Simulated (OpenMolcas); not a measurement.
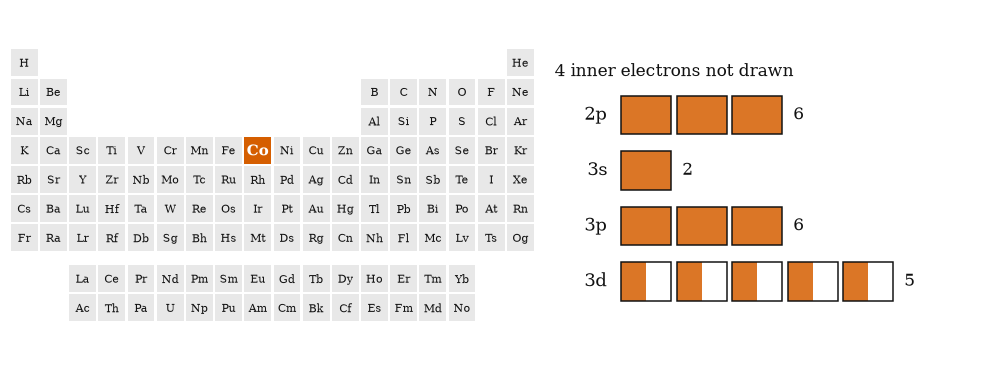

Fig. 1: Left, the place of cobalt in the periodic table; right, the outer shells of the leading configuration of the lowest level: a box for each of the 2l + 1 orbitals, shaded by the share of the shell that is filled, with the electron count at the right.

**Multiconfigurational calculation, with input and output: Co⁴⁺**

System: Co⁴⁺, among 6 point charges of −1.5 e at 1.64 Å, tetragonal octahedron (D4h), axial distortion 1.04, whose field is part of the energies.
Method: state-averaged SS-CASPT2, IPEA shift 0.25, imaginary shift 0.1 hartree, closed shells 3s 3p correlated, active space 5 electrons in the shell 3d, basis ANO-RCC-VDZP, DKH2 scalar Hamiltonian, spin-orbit coupling by RASSI with atomic mean-field integrals (OpenMolcas).

Summary:

```
                                 quantity                                                                 value
                                  outcome                                                             converged
      energy of the lowest spin-free term                                                   −1399.75554 hartree
    energy of the lowest spin-orbit level                                                   −1399.75579 hartree
                CASPT2 correlation energy                                                       −0.2497 hartree
largest spread among components of a term                                                              0.0 cm⁻¹
                  lowest reference weight                                                                 0.959
                                 hardware  1 thread of Arm Neoverse V1, 24 GiB of memory available, shared host
                                wall time                                                                 6.4 s
```

Remarks:

Limits: point charges lack covalency, field too small at true ligand charges; small active space favours high spin, ground spin may be wrong.

Input file:
```
&GATEWAY
Coord
1

Co 0.0 0.0 0.0
Basis=ANO-RCC-VDZP
Group=XYZ
NoMove
AngMom=0.0 0.0 0.0
AMFI
XField
3 Angstrom 0
1.640000 0.000000 0.000000 -1.500000
0.000000 1.640000 0.000000 -1.500000
0.000000 0.000000 1.705600 -1.500000
&SEWARD
&RASSCF
FileOrb=start.orb
Symmetry=1
Spin=6
nActEl=5 0 0
Inactive=3 6
Ras2=5 0
CIRoot=1 1 1
SDav=1
CIMx=300
Iter=120 100
PrWF=0.3
OrbListing=Nothing
MaxOrb=0
>>> COPY $Project.JobIph JOB001
&RASSCF
FileOrb=start.orb
Symmetry=1
Spin=4
nActEl=5 0 0
Inactive=3 6
Ras2=5 0
CIRoot=24 24 1
SDav=24
CIMx=300
Iter=120 100
PrWF=0.3
OrbListing=Nothing
MaxOrb=0
>>> COPY $Project.JobIph JOB002
&RASSCF
FileOrb=start.orb
Symmetry=1
Spin=2
nActEl=5 0 0
Inactive=3 6
Ras2=5 0
CIRoot=75 75 1
SDav=75
CIMx=300
Iter=120 100
PrWF=0.3
OrbListing=Nothing
MaxOrb=0
>>> COPY $Project.JobIph JOB003
&RASSI
NrOfJobIphs=3 1 24 75
1
1 2 3 4 5 6 7 8 9 10 11 12 13 14 15 16 17 18 19 20 21 22 23 24
1 2 3 4 5 6 7 8 9 10 11 12 13 14 15 16 17 18 19 20 21 22 23 24 25 26 27
28 29 30 31 32 33 34 35 36 37 38 39 40 41 42 43 44 45 46 47 48 49 50 51
52 53 54 55 56 57 58 59 60 61 62 63 64 65 66 67 68 69 70 71 72 73 74 75
IphNames
JOB001
JOB002
JOB003
EJob
SpinOrbit
DIPRint=1.0
SOCoupling=1000.0
Subsets=2
Property=9
'ANGMOM' 1 'ANGMOM' 2 'ANGMOM' 3 'MLTPL  1' 1 'MLTPL  1' 2 'MLTPL  1' 3
'AMFI' 1 'AMFI' 2 'AMFI' 3
SOProperty=3
'ANGMOM' 1 'ANGMOM' 2 'ANGMOM' 3
>>> COPY JOB001 $Project.JobIph
&CASPT2
Multistate=1 1
Frozen=2 3
IPEA=0.25
Imaginary=0.1
MaxIter=60
WThr=0.0 0.3 0.05
PrWF=0.5
NoMix
>>> COPY JOB002 $Project.JobIph
&CASPT2
Multistate=24 1 2 3 4 5 6 7 8 9 10 11 12 13 14 15 16 17 18 19 20 21 22
23 24
NoMult
Frozen=2 3
IPEA=0.25
Imaginary=0.1
MaxIter=60
WThr=0.0 0.3 0.05
PrWF=0.5
NoMix
>>> COPY JOB003 $Project.JobIph
&CASPT2
Multistate=75 1 2 3 4 5 6 7 8 9 10 11 12 13 14 15 16 17 18 19 20 21 22
23 24 25 26 27 28 29 30 31 32 33 34 35 36 37 38 39 40 41 42 43 44 45 46
47 48 49 50 51 52 53 54 55 56 57 58 59 60 61 62 63 64 65 66 67 68 69 70
71 72 73 74 75
NoMult
Frozen=2 3
IPEA=0.25
Imaginary=0.1
MaxIter=60
WThr=0.0 0.3 0.05
PrWF=0.5
NoMix
```

The file start.orb holds starting orbitals from an earlier step. A driver script formed the levels outside the program, from RASSI's spin-orbit matrix and the CASPT2 energies (for multi-state variants, the effective Hamiltonian), averaged over the components of each term or state. The log and the time are those of the CASPT2 step.

Launched with:
```bash
OMP_NUM_THREADS=1 MOLCAS_MEM=1689 MOLCAS_PROJECT=a pymolcas a.inp > a.log  # once for each step of the input, in one work folder
```

Output (extracts):
```
--- CASPT2 ---
Orbital specifications:
      -----------------------

      Symmetry species                           1   2
                                                ag  au
      Frozen orbitals                            2   3
      Inactive orbitals                          1   3
      Active orbitals                            5   0
      Secondary orbitals                         7  13
      Deleted orbitals                           0   0
      Number of basis functions                 15  19
Type of calculation                        SS-CASPT2
      Fock operator                              state-specific
      IPEA shift                                 0.25
      Real shift                                 0.00
      Imaginary shift                            0.10
      The input orbitals will be transformed to quasi-canonical
Reference energy:       -1399.5058110039
      E2 (Non-variational):      -0.2496809724
      Shift correction:          -0.0000477159
      E2 (Variational):          -0.2497286883
      Total energy:           -1399.7555396922
      Residual norm:              0.0000006753
      Reference weight:           0.96846
      Contributions to the CASPT2 correlation energy
      Active & Virtual Only:         -0.0458035949
      One Inactive Excited:          -0.1317005037
      Two Inactive Excited:          -0.0721768738
::    CASPT2 Root  1     Total energy:  -1399.75553969
--- CASPT2 ---
Orbital specifications:
      -----------------------

      Symmetry species                           1   2
                                                ag  au
      Frozen orbitals                            2   3
      Inactive orbitals                          1   3
      Active orbitals                            5   0
      Secondary orbitals                         7  13
      Deleted orbitals                           0   0
      Number of basis functions                 15  19
Type of calculation                        SS-CASPT2
      Fock operator                              state-specific
      IPEA shift                                 0.25
      Real shift                                 0.00
      Imaginary shift                            0.10
      The input orbitals will be transformed to quasi-canonical
Reference energy:       -1399.3208845416
      E2 (Non-variational):      -0.2596049519
      Shift correction:          -0.0000547149
      E2 (Variational):          -0.2596596668
      Total energy:           -1399.5805442084
      Residual norm:              0.0000002662
      Reference weight:           0.96670
      Contributions to the CASPT2 correlation energy
      Active & Virtual Only:         -0.0495526035
      One Inactive Excited:          -0.1361604719
      Two Inactive Excited:          -0.0738918765
Reference energy:       -1399.3204283763
      E2 (Non-variational):      -0.2598785059
      Shift correction:          -0.0000545674
      E2 (Variational):          -0.2599330733
      Total energy:           -1399.5803614496
      Residual norm:              0.0000001742
      Reference weight:           0.96660
      Contributions to the CASPT2 correlation energy
      Active & Virtual Only:         -0.0495877325
      One Inactive Excited:          -0.1365919270
      Two Inactive Excited:          -0.0736988464
::    CASPT2 Root  1     Total energy:  -1399.58054421
::    CASPT2 Root  2     Total energy:  -1399.58036145
::    CASPT2 Root  3     Total energy:  -1399.58036145
::    CASPT2 Root  4     Total energy:  -1399.57560919
::    CASPT2 Root  5     Total energy:  -1399.57560919
::    CASPT2 Root  6     Total energy:  -1399.57467128
::    CASPT2 Root  7     Total energy:  -1399.57347728
::    CASPT2 Root  8     Total energy:  -1399.57308239
::    CASPT2 Root  9     Total energy:  -1399.57246746
::    CASPT2 Root 10     Total energy:  -1399.54474041
::    CASPT2 Root 11     Total energy:  -1399.54474041
::    CASPT2 Root 12     Total energy:  -1399.54124239
::    CASPT2 Root 13     Total energy:  -1399.53990101
::    CASPT2 Root 14     Total energy:  -1399.53990101
::    CASPT2 Root 15     Total energy:  -1399.53956106
::    CASPT2 Root 16     Total energy:  -1399.53744651
::    CASPT2 Root 17     Total energy:  -1399.53575446
::    CASPT2 Root 18     Total energy:  -1399.45953443
::    CASPT2 Root 19     Total energy:  -1399.45983577
::    CASPT2 Root 20     Total energy:  -1399.45983577
::    CASPT2 Root 21     Total energy:  -1399.45588389
::    CASPT2 Root 22     Total energy:  -1399.45453625
::    CASPT2 Root 23     Total energy:  -1399.45127053
::    CASPT2 Root 24     Total energy:  -1399.45127053
--- CASPT2 ---
Orbital specifications:
      -----------------------

      Symmetry species                           1   2
                                                ag  au
      Frozen orbitals                            2   3
      Inactive orbitals                          1   3
      Active orbitals                            5   0
      Secondary orbitals                         7  13
      Deleted orbitals                           0   0
      Number of basis functions                 15  19
Type of calculation                        SS-CASPT2
      Fock operator                              state-specific
      IPEA shift                                 0.25
      Real shift                                 0.00
      Imaginary shift                            0.10
      The input orbitals will be transformed to quasi-canonical
Reference energy:       -1399.2414113474
      E2 (Non-variational):      -0.2587194470
      Shift correction:          -0.0000542693
      E2 (Variational):          -0.2587737163
      Total energy:           -1399.5001850637
      Residual norm:              0.0000001110
      Reference weight:           0.96683
      Contributions to the CASPT2 correlation energy
      Active & Virtual Only:         -0.0477454496
      One Inactive Excited:          -0.1439960713
      Two Inactive Excited:          -0.0669779260
Reference energy:       -1399.2406185546
      E2 (Non-variational):      -0.2586271657
      Shift correction:          -0.0000542907
      E2 (Variational):          -0.2586814564
      Total energy:           -1399.4993000111
      Residual norm:              0.0000001170
      Reference weight:           0.96683
      Contributions to the CASPT2 correlation energy
      Active & Virtual Only:         -0.0475703170
      One Inactive Excited:          -0.1443157522
      Two Inactive Excited:          -0.0667410965
::    CASPT2 Root  1     Total energy:  -1399.50018506
::    CASPT2 Root  2     Total energy:  -1399.49930001
::    CASPT2 Root  3     Total energy:  -1399.49930001
::    CASPT2 Root  4     Total energy:  -1399.49704107
::    CASPT2 Root  5     Total energy:  -1399.49449215
::    CASPT2 Root  6     Total energy:  -1399.49461729
::    CASPT2 Root  7     Total energy:  -1399.49461729
::    CASPT2 Root  8     Total energy:  -1399.49507973
::    CASPT2 Root  9     Total energy:  -1399.49349847
::    CASPT2 Root 10     Total energy:  -1399.49349847
::    CASPT2 Root 11     Total energy:  -1399.49142494
::    CASPT2 Root 12     Total energy:  -1399.49145195
::    CASPT2 Root 13     Total energy:  -1399.48891407
::    CASPT2 Root 14     Total energy:  -1399.48444166
::    CASPT2 Root 15     Total energy:  -1399.48283768
::    CASPT2 Root 16     Total energy:  -1399.48283768
::    CASPT2 Root 17     Total energy:  -1399.47719975
::    CASPT2 Root 18     Total energy:  -1399.47631554
::    CASPT2 Root 19     Total energy:  -1399.46808465
::    CASPT2 Root 20     Total energy:  -1399.46808465
::    CASPT2 Root 21     Total energy:  -1399.46633510
::    CASPT2 Root 22     Total energy:  -1399.45784643
::    CASPT2 Root 23     Total energy:  -1399.45915809
::    CASPT2 Root 24     Total energy:  -1399.45915809
::    CASPT2 Root 25     Total energy:  -1399.45539298
::    CASPT2 Root 26     Total energy:  -1399.44197273
::    CASPT2 Root 27     Total energy:  -1399.44197273
::    CASPT2 Root 28     Total energy:  -1399.44112640
::    CASPT2 Root 29     Total energy:  -1399.44015180
::    CASPT2 Root 30     Total energy:  -1399.43696416
```

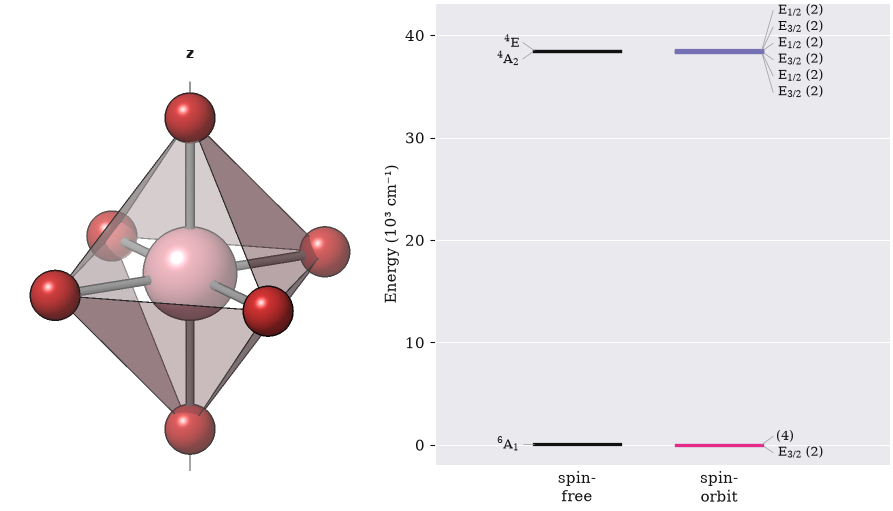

Fig. 2: Co⁴⁺ (3d⁵) among 6 point charges of −1.5 e at 1.64 Å, arranged as: tetragonal octahedron (D4h), axial distortion 1.04, with its levels. Labels give the representation in O, Td, D4 or D3 as the site allows (double group for half-integer spin) where it could be assigned and, in brackets, the degeneracy; spin-free states, where drawn, share the zero of the spin-orbit levels. The ground level is E₃/₂, a Kramers doublet, 100 % from states of spin multiplicity 6. Its principal g values are 0.06, 0.06 and 10.01, easy-axis. The next level lies at 0.096 cm⁻¹. The lowest spin-free state is ⁶A₁, from the free-ion S term.
